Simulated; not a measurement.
# Angle-resolved view of monolayer T-SnSe2

Aim: the bands that angle-resolved photoemission would see on monolayer T-SnSe2, and the vacuum level. Spin–orbit coupling is left out of the bands unless a step names it.

Method: DFT, LDA, plane-wave PAW, default files, scalar-relativistic.

### 1. The structure

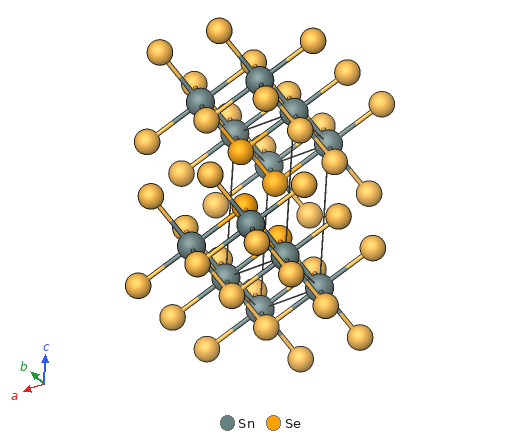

The starting structure, seen from a free direction (tin teal, selenium orange). 1×2×1 cells are drawn. Some periodic images of atoms are drawn too.

### 2. The crystal that the slab is cut from

The crystal itself, as given and without relaxation, is the reference for what the surface changes.

input.yaml reads:

```yaml
crystal:
  lattice:
    - [3.811, 0.0, 0.0]
    - [-1.9055, 3.3004228138, 0.0]
    - [0.0, 0.0, 6.136]
  atoms:
    - { symbol: Sn, position: [0.0, 0.0, 0.0] }
    - { symbol: Se, position: [0.6666666667, 0.3333333333, 0.751] }
    - { symbol: Se, position: [0.3333333333, 0.6666666667, 0.249] }
kpoints:
  mp_grid: { grid: [12, 12, 6] }
scf:
  occupations: { method: fermi_dirac, width: 0.02 }
  n_extra_bands: 12
hamiltonian:
  xc: lda
  pseudopotentials: { kind: paw }
output:
  forces: true
  stress: true
  efg: { contact_densities: true }
  dos:
    projected: true
    de: 0.05
    e_range: [-30, 12]
    nscf_kmesh: { grid: [12, 12, 8] }
```

On the command line:

```sh
> dft run input.yaml --threads 2 --pin off --max-ram 4096MiB --backend cpu --events-out ev --progress --plain --runs-dir out
```

Numbers of over 12 decimals in the logs are rounded to 6 here.

Output:

```text
scf.n_extra_bands = 12 over 23 filled bands (N_el = 46.0): the run solves 35 bands
Sn: output.efg is read without spin–orbit coupling, which moves field gradients at and beside such atoms by some per cent and up to a factor of two; PAW files take it under magnetization.noncollinear and magnetization.spin_orbit
Engine: dft, aarch64-unknown-linux-gnu
Pseudopotentials: kind: paw
Pseudopotential: Sn, paw, valence charge 14, recommended cutoff 420 eV (normal), Sn.paw
Pseudopotential: Se, paw, valence charge 16, recommended cutoff 420 eV (normal), Se.paw
Functional definition: SPW92
  exchange = slater_x
  correlation = pw_c
Crystal: 3 atoms, lattice volume = 77.178 Å³
Basis set: ecut = 420 eV, 1485 PW (Γ)
Bands: 35, of which v1, the nominal top of the filled ones, is band 23 counted from 1 (22 counted from 0)
Symmetry: 12 space group operations
Space group: P-3m1 (ITA 164), of the structure as read, at distance tolerance 4.3e-5 Å
k-points: 100 of 864
Non-local potential: Sn, projectors of the file, l = 0: 2, l = 1: 2, l = 2: 2, l = 3: 2
Non-local potential: Se, projectors of the file, l = 0: 2, l = 1: 2, l = 2: 3, l = 3: 1
PAW form: soft (Blöchl's): semilocal exchange-correlation on the pseudo side does not see the compensation charge
PAW frozen core: Sn, regenerated for the run's functional, and the local potential with it (the file was generated under x = pbe(κ = 0.804, μ = 0.219515), c = pbe(β = 0.066725))
PAW frozen core: Se, regenerated for the run's functional, and the local potential with it (the file was generated under x = pbe(κ = 0.804, μ = 0.219515), c = pbe(β = 0.066725))
PAW one-centre angular grid: Sn, 590 points (default); XC on 64 Gauss nodes
PAW one-centre angular grid: Se, 590 points (default); XC on 64 Gauss nodes
Initial density: superposition of atomic densities (neutral atoms: chi_scale 0, normalization atom), corrected by the library's trained network
Initial wavefunctions: pseudopotential atomic-orbital guess
Functional: x = slater, c = lda
SCF iter   1: F=—  HF=-16647.000268 eV  |F-HF|=—  |Δ(HF+E_count)|=         —  Δρ=5.32e-3  dr2=9.76e-3  ethr=1.77e-3  ⟨swp⟩=6.2  Hψ=16028  notcnv=0  defer=174
preconditioner: auto → Resta (q_TF=auto, 2.503 Å⁻¹)  ε∞=2.2  [insulator: Δε(μ)=0.579 eV  Ē_g=19.833 eV  σ=0.020 eV  W_gap=1.00  n_scr=22 (ndim 8)  ℏωp=21.6 eV  f_vac=0.080  D(μ)=0.00/eV (n_scr^D=0)  ε∞_Penn≈2.2]
SCF iter   2: F=—  HF=-16646.994951 eV  |F-HF|=—  |Δ(HF+E_count)|=   5.32e-3  Δρ=2.65e-3  dr2=2.51e-3  ethr=2.12e-5  ⟨swp⟩=2.0  Hψ=6162  notcnv=0  defer=637
SCF iter   3: F=—  HF=-16646.994304 eV  |F-HF|=—  |Δ(HF+E_count)|=   6.47e-4  Δρ=3.77e-4  dr2=1.50e-4  ethr=5.45e-6  ⟨swp⟩=2.0  Hψ=4633  notcnv=0  defer=637
SCF iter   4: F=—  HF=-16646.994271 eV  |F-HF|=—  |Δ(HF+E_count)|=   3.28e-5  Δρ=1.48e-4  dr2=3.51e-5  ethr=3.27e-7  ⟨swp⟩=2.0  Hψ=5162  notcnv=0  defer=637
SCF iter   5: F=—  HF=-16646.994260 eV  |F-HF|=—  |Δ(HF+E_count)|=   1.10e-5  Δρ=6.80e-5  dr2=3.56e-6  ethr=7.64e-8  ⟨swp⟩=2.6  Hψ=4893  notcnv=0  defer=637
SCF iter   6: F=—  HF=-16646.994259 eV  |F-HF|=—  |Δ(HF+E_count)|=   1.09e-6  Δρ=1.46e-5  dr2=2.06e-7  ethr=7.73e-9  ⟨swp⟩=2.0  Hψ=4162  notcnv=0  defer=637
SCF iter   7: F=-16646.994259 eV  HF=-16646.994259 eV  |F-HF|=1.99e-9  |Δ(HF+E_count)|=  4.58e-10  Δρ=2.88e-6  dr2=7.23e-9  ethr=2.17e-10  ⟨swp⟩=10.1  Hψ=17894  notcnv=0
SCF 1 converged in 7 iterations: F = -16646.994259 eV  dr2 = 7.23e-9
  greatest PAW one-centre occupation: 1.000 electrons in one spin orbital (limit 2), on the Se atom at site 2 (counted from 0), in its partial waves of l = 2
NSCF: frozen V_eff on 131 k-points
SCF converged after 7 iterations
Free energy (F): -16646.994259 eV
Harris-Foulkes:  -16646.994259 eV  (|F-HF|=1.99e-9)
Internal energy: -16646.994259 eV  (E = F + TS)
E sigma→0 (E₀):  -16646.994259 eV
Fermi energy:    8.147834 eV
--- Per-component energies (eV) ---
  E_band       = -875.174822
  E_kinetic    = 428.568159
  E_local      = -6124.281266  (includes V_loc(G=0)·N_el)
  E_nonlocal   = -1204.975746
  E_hartree    = 3128.032739
  E_xc         = -585.647825
  E_vxc        = -295.295953  (∫ρ·V_xc dr)
  E_paw        = -7653.354069  (= ΣΔE_a)
  E_vpaw       = 64.746907  (= ΣTr[D̂ρ^β])
  E_aug_tail   = -0.001252  (compensation charges beyond the density's cutoff)
  E_ewald      = -4640.194622
  E_core_change = 4.859623  (= ΣΔE_core)
  E_smearing   = -0.000000  (= −TS)
  E_closure    = 0.000000  (closes the sum)
  Σ components = -16646.994259   (vs F -16646.994259, Δ=0.00e0)
--- Forces (eV/Å), atoms counted from 1 ---
  atom   1  Sn     0.00000000    -0.00000000     0.00000000
  atom   2  Se    -0.00000000    -0.00000000    -0.48036572
  atom   3  Se     0.00000000     0.00000000     0.48036572
  max |Σ_I F_I| component: 9.99e-30 eV/Å
--- Stress (GPa, compression-positive) ---
        0.220936       0.000000      -0.000000
        0.000000       0.220936      -0.000000
       -0.000000       0.000000       1.919794
  P = ⅓ Tr σ = 0.7872 GPa (7.872 kbar)
--- PAW observables at the nuclei: V_zz in 10²¹ V/m², potentials from the cell's mean, atoms counted from 1 ---
  atom   1  Sn V_zz =    +0.362666   η = 0.0000   by run symmetry: allowed
            electrostatic potential = -8170.304435 V   contact ρ = 1231403.919669 e/Å³
  atom   2  Se V_zz =    -9.967153   η = 0.0000   by run symmetry: allowed
            electrostatic potential = -4710.969062 V   contact ρ = 261635.951698 e/Å³
  atom   3  Se V_zz =    -9.967153   η = 0.0000   by run symmetry: allowed
            electrostatic potential = -4710.969062 V   contact ρ = 261635.951698 e/Å³
--- Band table (eV; the first three rows and the last of 100) ---
  k-point 0: bands = [... 19 lower, 7.1113, 7.4372, 7.4372, 7.8110, 8.6908, 10.6169, 12.3601, 12.3601, ... 8 higher]
  k-point 1: bands = [... 19 lower, 7.0824, 7.0913, 7.4822, 7.4822, 9.2707, 10.6207, 12.2890, 12.2890, ... 8 higher]
  k-point 2: bands = [... 19 lower, 7.0387, 7.0387, 7.5588, 7.5588, 9.8807, 10.6073, 12.1527, 12.1527, ... 8 higher]
  k-point 99: bands = [... 19 lower, 3.5726, 4.0627, 7.4522, 7.4522, 10.2615, 12.4218, 12.4218, 13.9203, ... 8 higher]
```

Wall time 12 s (2 threads of Arm Neoverse V2, shared host); peak memory 0.52 GiB.

The column dr2 measures how far the density is from self-consistency, as an energy; F and HF (Harris–Foulkes) agree once it is small.

Numbers from this step:

| Item | Value |
| --- | --- |
| free energy | -16646.9943 eV |
| Fermi energy | 8.148 eV |
| gap by band count | 0.5753 eV |
| symmetry operations | 12 |
| pressure | 0.7872 GPa |
| zero of energy | Fermi level |
| share of occupied states in no projected shell | 0.0046 of the occupied states in the window |
| DOS at the Fermi level | 0 states/eV/cell |

The DOS has structure finer than the step of the table below, so its rows give means over 2.5 eV, whole bins alone (the curve runs from -23.0 to 10.7 eV). Peaks (eV: height): total -21.43: 60; Se 4p -3.02: 1.98, -0.72: 4.80, 1.68: 1.19, 4.97: 0.962; Se 4s -12.12: 5.77; Sn 5p -4.72: 0.651, -3.02: 0.656, 4.08: 1.51, 4.97: 1.84; Sn 5s -14.12: 0.189, -7.72: 1.45, 1.68: 0.635.

The DOS by E, zero at the Fermi level; means over each step; values in states/eV/cell:

```
E (eV)  total    Se 4p    Se 4s    Sn 5p    Sn 5s    Sn 4d
 -17.5      0        0        0        0        0        0
 -15.0  0.166  0.00760    0.106   0.0134   0.0389   7.9e-5
 -12.5   1.43   0.0227     1.15    0.193   0.0591  0.00789
 -10.0      0        0        0        0        0        0
  -7.5  0.728    0.254   0.0965  0.00149    0.372   5.7e-4
  -5.0  0.867    0.535   0.0517    0.242   0.0285  0.00109
  -2.5   2.07     1.62   0.0478    0.361   0.0185  0.00382
   0.0   1.44     1.26   0.0104   0.0323    0.101  0.00473
   2.5  0.710    0.332   0.0313    0.148    0.159   2.6e-4
   5.0   2.44    0.576   0.0783     1.10  0.00815   2.0e-4
   7.5   1.44   0.0901  0.00728    0.123  0.00441        0
```

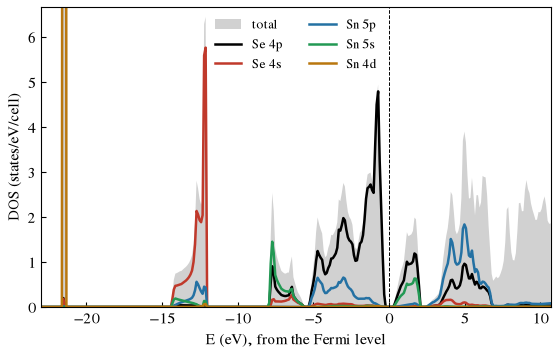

DOS against E. The peaks of deep states run off the scale.

The spectra weight each projected shell by its atomic cross section (Dirac–Hartree–Slater) and angular factor, for unpolarised light with the analyser at 54.7° from the beam. Broadening, on top of any smearing of the DOS itself: a Gaussian of 0.3 eV and a Lorentzian of 0.1 eV plus 0.08 times the binding energy (full widths), Fermi edge at 300 K. Curves are cut 10 eV under the photon energy, above any shell that the free atom's threshold puts out of reach, or at the lower edge of the window: 23.1 eV at 60 eV, 23.1 eV at 900 eV, 23.1 eV at 1486.7 eV and 23.1 eV at 9251.7 eV. Dipole terms alone, which is rough above 3 keV; no background, satellites or final-state effects.

Share of each shell in the spectrum's area (%), by photon energy:

```
shell  60 eV  900 eV  1486.7 eV  9251.7 eV
Sn 5s    0.2     1.3        1.7        8.8
Sn 5p    0.1     1.2        1.6        4.3
Sn 4d   97.8    79.8       75.3       37.3
Se 4s    0.8     6.3        8.4       33.3
Se 4p    1.0    11.4       13.0       16.4
```

### 3. Relaxation

System of this step: SnSe2. The cell holds 3 atoms: 2 Se and 1 Sn. Cell: a = 3.811 Å, b = 3.811 Å, c = 18.056 Å, α = 90.0°, β = 90.0°, γ = 120.0°. It derives from SnSe2. How the cell was made: sheets cut from a layered crystal; 1 sheet. Regions: L1, 1 atom (1 Se); L2, 1 atom (1 Sn); L3, 1 atom (1 Se). Vacuum lies along c.

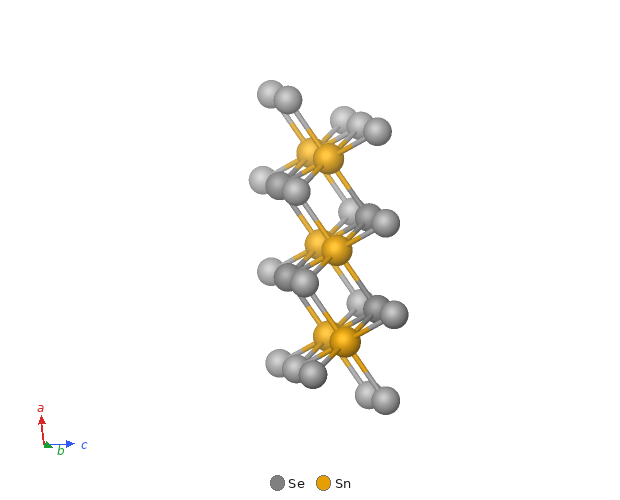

The cell of this step (selenium grey, tin orange). 2×1×1 cells are drawn. Some periodic images of atoms are drawn too.

Levels and vacuum steps follow bond lengths, so the atoms are relaxed first. A dispersion term is on. Its parameters are those fitted for PBE, a rough choice beside LDA, which binds strongly by itself.

input.yaml reads:

```yaml
crystal:
  lattice:
    - [3.811, 0.0, 0.0]
    - [-1.9055, 3.300422814, 0.0]
    - [0.0, 0.0, 18.055728]
  atoms:
    - { symbol: Se, position: [0.333333333, 0.666666667, 0.584619352] }
    - { symbol: Sn, position: [0.0, 0.0, 0.5] }
    - { symbol: Se, position: [0.666666667, 0.333333333, 0.415380648] }
kpoints:
  mp_grid: { grid: [6, 6, 1] }
scf:
  occupations: { method: fermi_dirac, width: 0.02 }
  n_extra_bands: 8
hamiltonian:
  xc: lda
  pseudopotentials: { kind: paw }
  dispersion: d3bj
output:
  forces: true
  write_potential: true
  volumetric_format: []
relax:
  f_tol: 0.03
  max_steps: 45
  cell: { fix: [c, alpha, beta] }
```

Output:

```text
Warning: the engine holds no damping parameters fitted to this dispersion correction and functional, so the run takes those fitted to pbe (hamiltonian.dispersion, under Limitations)
[...]
Crystal: 3 atoms, lattice volume = 227.103 Å³
Basis set: ecut = 420 eV, 4429 PW (Γ)
Bands: 31, of which v1, the nominal top of the filled ones, is band 23 counted from 1 (22 counted from 0)
Symmetry: 12 space group operations
[...]
k-points: 7 of 36
[...]
SCF iter   1: F=—  HF=-16647.611302 eV  |F-HF|=—  |Δ(HF+E_count)|=         —  Δρ=3.43e-3  dr2=1.36e-2  ethr=1.77e-3  ⟨swp⟩=8.6  Hψ=1126  notcnv=0  defer=1
[...]
SCF iter   7: F=-16647.607242 eV  HF=-16647.607242 eV  |F-HF|=2.76e-9  |Δ(HF+E_count)|=   6.36e-8  Δρ=1.49e-6  dr2=6.72e-9  ethr=1.54e-10  ⟨swp⟩=7.1  Hψ=1251  notcnv=0
SCF 1 converged in 7 iterations: F = -16647.607242 eV  dr2 = 6.72e-9
[...]
relax step   1: F+E_penalty+E_count = -16647.60724182 eV  Δ(F+E_penalty+E_count) = +0.000e0 eV  max|allowed force component| = 2.782e-1 eV/Å  Δτ_max = 0.0000 Å  P = -0.251 GPa  Ω = 227.103 Å³  fix = [c, alpha, beta]  reactions: c +0.593 GPa  (7 SCF iters, dr2 threshold 1.00e-7 eV, accepted)
Crystal: 3 atoms, lattice volume = 211.871 Å³
Basis set: ecut = 420 eV, 4141 PW (Γ)
[...]
iter 1 solved again at ethr=1.32e-4 eV; its pass at ethr=3.10e-3 eV (dr2=6.07e-2 eV) is discarded
[...]
SCF iter   6: F=-16647.523270 eV  HF=-16647.523270 eV  |F-HF|=2.83e-7  |Δ(HF+E_count)|=   1.07e-6  Δρ=1.11e-5  dr2=2.73e-7  ethr=6.52e-10  ⟨swp⟩=10.9  Hψ=1803  notcnv=0
SCF 2 converged in 6 iterations: F = -16647.523270 eV  dr2 = 2.73e-7
relax step   2: F+E_penalty+E_count = -16647.52326994 eV  Δ(F+E_penalty+E_count) = +8.397e-2 eV  max|allowed force component| = 1.038e0 eV/Å  Δτ_max = 0.1718 Å  P = -0.958 GPa  Ω = 211.871 Å³  energy of the carried Pulay correction = +1.595e-3 eV  fix = [c, alpha, beta]  (6 SCF iters, dr2 threshold 3.00e-7 eV, rejected (line search))
Crystal: 3 atoms, lattice volume = 220.428 Å³
Basis set: ecut = 420 eV, 4345 PW (Γ)
[...]
SCF iter   9: F=-16647.641189 eV  HF=-16647.641189 eV  |F-HF|=5.82e-11  |Δ(HF+E_count)|=  1.38e-10  Δρ=3.93e-8  dr2=2.33e-12  ethr=1.00e-12  ⟨swp⟩=5.9  Hψ=1105  notcnv=0
SCF 3 converged in 9 iterations: F = -16647.641189 eV  dr2 = 2.33e-12
relax step   3: F+E_penalty+E_count = -16647.64118893 eV  Δ(F+E_penalty+E_count) = -3.395e-2 eV  max|allowed force component| = 5.451e-2 eV/Å  Δτ_max = 0.0518 Å  P = -0.266 GPa  Ω = 220.428 Å³  energy of the carried Pulay correction = +6.857e-4 eV  fix = [c, alpha, beta]  reactions: c -0.131 GPa  (9 SCF iters, accepted)
[...]
relax step   4: F+E_penalty+E_count = -16647.64388921 eV  Δ(F+E_penalty+E_count) = -2.700e-3 eV  max|allowed force component| = 2.432e-3 eV/Å  Δτ_max = 0.0010 Å  P = -0.043 GPa  Ω = 218.364 Å³  energy of the carried Pulay correction = +9.019e-4 eV  fix = [c, alpha, beta]  reactions: c -0.011 GPa  (5 SCF iters, dr2 threshold 2.78e-7 eV, accepted)
[...]
relax step   5: F+E_penalty+E_count = -16647.64402554 eV  Δ(F+E_penalty+E_count) = -1.363e-4 eV  max|allowed force component| = 1.616e-4 eV/Å  Δτ_max = 0.0011 Å  P = -0.004 GPa  Ω = 217.896 Å³  energy of the carried Pulay correction = +9.511e-4 eV  fix = [c, alpha, beta]  reactions: c -0.005 GPa  (5 SCF iters, dr2 threshold 8.53e-9 eV, accepted)
[...]
SCF iter   1: F=—  HF=-16647.643085 eV  |F-HF|=—  |Δ(HF+E_count)|=         —  Δρ=2.81e-5  dr2=2.39e-7  ethr=6.72e-7  ⟨swp⟩=3.7  Hψ=1664  notcnv=0
eigensolver tolerance schedule: the retry pair's looser diagonalisation over-reported the residual by 1291.63 of it (diagonalisation noise at 0.39 of the residual, at the tolerance the schedule requests for it); recorded, not acted on — ethr = c·dr2/N_el stays at c = 1.0e-1
[...]
SCF iter   2: F=—  HF=-16647.643072 eV  |F-HF|=—  |Δ(HF+E_count)|=   1.31e-5  Δρ=1.46e-5  dr2=7.64e-8  ethr=5.20e-10  ⟨swp⟩=3.0  Hψ=425  notcnv=0
[...]
SCF iter   6: F=-16647.643072 eV  HF=-16647.643072 eV  |F-HF|=1.82e-11  |Δ(HF+E_count)|=  2.55e-11  Δρ=5.26e-8  dr2=3.15e-12  ethr=1.00e-12  ⟨swp⟩=8.1  Hψ=1025  notcnv=0
SCF 6 converged in 6 iterations: F = -16647.643072 eV  dr2 = 3.15e-12
relax step   6: F+E_penalty+E_count = -16647.64307196 eV  Δ(F+E_penalty+E_count) = +9.536e-4 eV  max|allowed force component| = 7.979e-4 eV/Å  Δτ_max = 0.0000 Å  P = -0.004 GPa  Ω = 217.896 Å³  fix = [c, alpha, beta]  reactions: c -0.005 GPa  stress off target by 3.84e-3 GPa on what of the cell is left free  SCF on the basis re-selected at this cell (its energy is not comparable with the rows above)  (6 SCF iters)
basis re-selected at this cell: Δ(F+E_penalty+E_count) = +9.536e-4 eV, ΔP = -0.000 GPa vs the last step (what re-selecting the basis moved, of the pressure what is left beyond the Pulay correction that the steps carried, after the strain that the cell walked since its last selection, with what the two solves' SCF thresholds leave and, on support functions, any second-order correction that the steps lacked; it is no measure of the basis error at this ecutwfc). The dense FFT grid was sized anew with the basis: this SCF ran on 25×25×125 points, the steps before it on 27×27×125, so part of this shift can come from that change (see relax.cell in the input reference). [rest of the remark cut]
WARN: The output density's exchange-correlation potential varies sharply where the density is thin. Do not read a vacuum level from v_tot or v_xc, or from such a field of the output density. On a cell that repeats whose density bears no net charge and no dipole along the vacuum's axis use v_es (v_loc + v_h of the components); under efield.dipole_correction with no amplitude use v_es + v_field, which holds any externa [...]
SCF converged after 6 iterations
Free energy (F): -16647.643072 eV
[...]
Internal energy: -16647.643072 eV  (E = F + TS)
E sigma→0 (E₀):  -16647.643072 eV
Fermi energy:    -0.786721 eV
[...]
--- Forces (eV/Å), atoms counted from 1 ---
  atom   1  Se    -0.00000000     0.00000000     0.00079794
  atom   2  Sn    -0.00000000     0.00000000     0.00000000
  atom   3  Se     0.00000000    -0.00000000    -0.00079794
  max |Σ_I F_I| component: 2.65e-31 eV/Å
--- Stress (GPa, compression-positive) ---
       -0.003844      -0.000000       0.000000
        0.000000      -0.003844       0.000000
        0.000000       0.000000      -0.004514
  P = ⅓ Tr σ = -0.0041 GPa (-0.041 kbar)
--- Band table (eV; the first three rows and the last of 7) ---
  k-point 0: bands = [... 19 lower, -1.6195, -1.6195, -1.1762, -1.1762, 0.5626, 1.9572, 3.5331, 3.5331, ... 4 higher]
  k-point 1: bands = [... 19 lower, -2.5592, -2.3387, -2.3081, -1.1345, 1.2486, 2.7046, 3.8898, 4.1287, ... 4 higher]
  k-point 2: bands = [... 19 lower, -3.6917, -3.1921, -2.0597, -1.3847, 0.1116, 2.9856, 4.0965, 4.6656, ... 4 higher]
  k-point 6: bands = [... 19 lower, -5.1290, -4.7698, -2.1843, -2.1843, 0.6368, 4.0056, 4.0056, 5.5467, ... 4 higher]
--- Relaxed structure (5 steps of the walk, 4 accepted, 1 SCFs on fresh bases) ---
  F+E_penalty+E_count = -16647.64307196 eV   max|allowed force component| = 7.979e-4 eV/Å   (the final SCF, on the basis selected at the relaxed cell)
  cell:  # Å, volume = 217.8964 Å³
    - [3.732951, 0.0, 0]
    - [-1.866475, 3.232830, 0]
    - [0, 0, 18.055728]
  atoms:
    - { symbol: Se, position: [0.333333, 0.666667, 0.587604] }
    - { symbol: Sn, position: [0, 0, 0.5] }
    - { symbol: Se, position: [0.666667, 0.333333, 0.412396] }
```

Run time: 7.5 s. Hardware: 2 threads; peak memory 0.45 GiB.

Step by step:

```
step  energy less that of the first step (eV)  largest force component (eV/Å)  pressure (GPa)  volume (Å³)
   1                                   0.0000                          0.2782           -0.25       227.10
   2                                   0.0840                          1.0382           -0.96       211.87
   3                                  -0.0339                          0.0545           -0.27       220.43
   4                                  -0.0366                          0.0024           -0.04       218.36
   5                                  -0.0368                          0.0002            0.00       217.90
  6*                                  -0.0358                          0.0008            0.00       217.90
```

Relaxation steps marked * repeat the geometry before them on a plane-wave basis chosen anew for their cell, so energy and pressure can jump there. Relaxation step 2 was tried and not accepted.

Forces are held to the 12 operations that the run works with; a distortion that breaks them can't arise in this run.

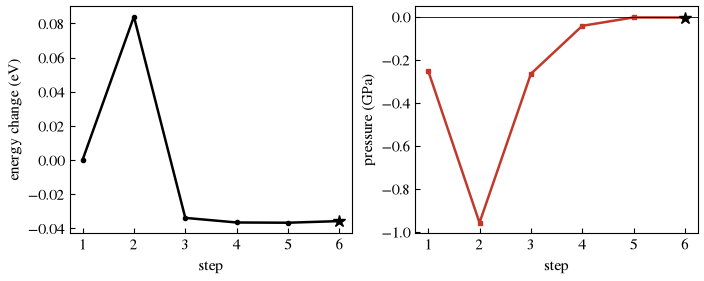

Energy and pressure along the relaxation. Stars mark steps on a basis chosen anew.

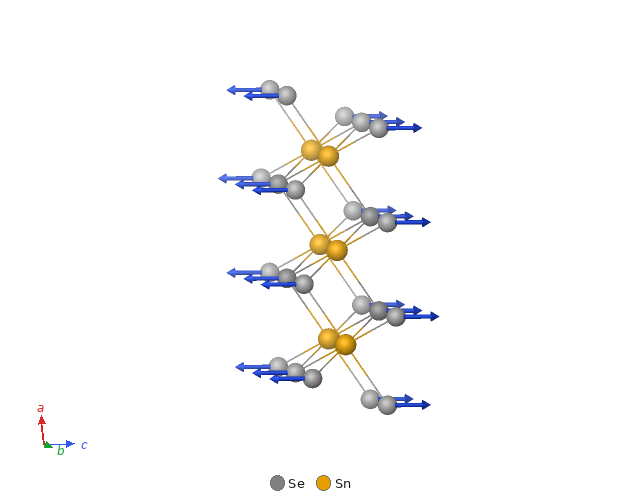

Displacements in the relaxation, exaggerated, measured against the changing cell; the longest in the cell stands for 0.05 Å. 2×1×1 cells are drawn. Some periodic images of atoms are drawn too.

```
cell as run  before  after  change
      a (Å)   3.811  3.733  -2.0 %
      b (Å)   3.811  3.733  -2.0 %
```

The atoms that moved most (Å, along periodic axes as changes of fractional coordinates times the final cell, across vacuum about the mean position):

```
atom     dx     dy      dz  length
 Se1  0.000  0.000   0.054   0.054
 Se3  0.000  0.000  -0.054   0.054
```

The relaxed structure:

```cif
data_structure
_symmetry_space_group_name_H-M 'P 1'
_symmetry_Int_Tables_number 1
_cell_length_a 3.7330
_cell_length_b 3.7330
_cell_length_c 18.0557
_cell_angle_alpha 90.000
_cell_angle_beta 90.000
_cell_angle_gamma 120.000
_cell_volume 217.90
loop_
_atom_site_label
_atom_site_type_symbol
_atom_site_fract_x
_atom_site_fract_y
_atom_site_fract_z
_atom_site_occupancy
Se1 Se 0.33333 0.66667 0.58760 1
Sn2 Sn 0.00000 0.00000 0.50000 1
Se3 Se 0.66667 0.33333 0.41240 1
```

Numbers from this step:

```yaml
free_energy: -16647.6431 eV
fermi_energy: -0.7867 eV
gap_by_band_count: 0.6808 eV
pressure: -0.004067 GPa
work_function_upper_face: 5.704 eV
work_function_lower_face: 5.704 eV
```

The relaxation ends with a largest force component of 8.0e-4 eV/Å.

[end of part 1 of 3]

[Logs are printed without paths, hosts, clocks, repeated set-up lines and the standing remarks that a program may print on its own settings, such as how far it seeks lower states.]

[Hosts, paths, dates, database ids (printed as entryN), source tags and the programs' standing remarks are cut or masked in the printed files.]

[Maps of the electrostatic potential energy from the program leave out the sawtooth potential of an applied field or a dipole correction, so their vacuum need not be flat; work functions include it.]
